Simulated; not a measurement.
# Vibrational modes of SiGe

SiGe (space group P6₃mc, No. 186), with a = 3.900 Å and c = 6.444 Å. The arrows show how the atoms move in three of the vibrations at the zone centre; half a period later all arrows turn round. Modes computed with PBEsol by linear response on a 2 × 2 × 2 mesh of wavevectors (a plane-wave cutoff of 420 eV and 12 × 12 × 6 k-points), at the computed lattice constants.

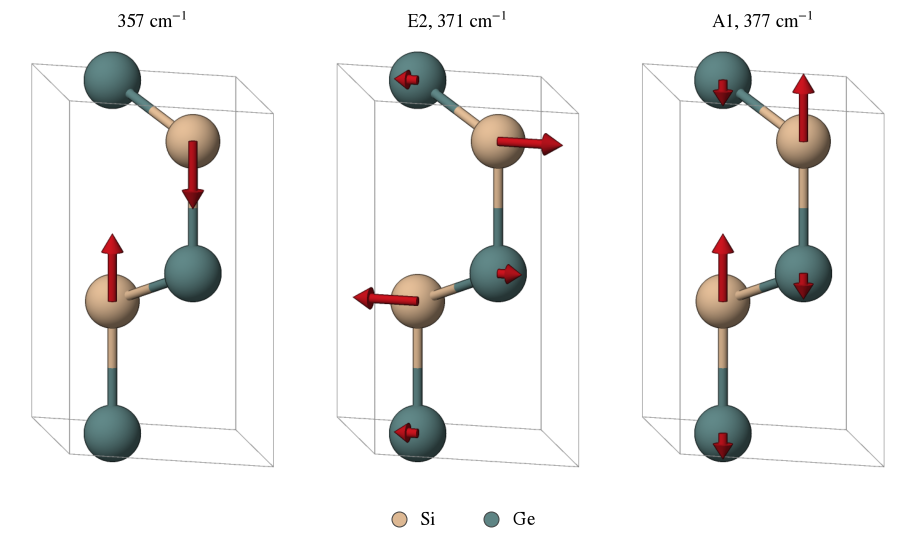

The mode at 357 cm⁻¹: Si has 97 % of the kinetic energy. It absorbs no infrared light. The E2 mode at 371 cm⁻¹ is twofold, so the motion can also point elsewhere; in it Si has 74 % of the kinetic energy. It absorbs no infrared light. The A1 mode at 377 cm⁻¹: Si has 72 % of the kinetic energy. The electric field that a polar vibration sets up near the zone centre splits off a longitudinal mode at a higher frequency, which isn't drawn here.

Whether SiGe takes this structure at room conditions isn't tested here.

Run time: 5.7 min on 4 threads of Arm Neoverse V2, shared host (DFPT phonons, PBEsol, SiGe, 4 atoms, k-mesh 12×12×6, cutoff 420 eV, q-mesh 2×2×2).
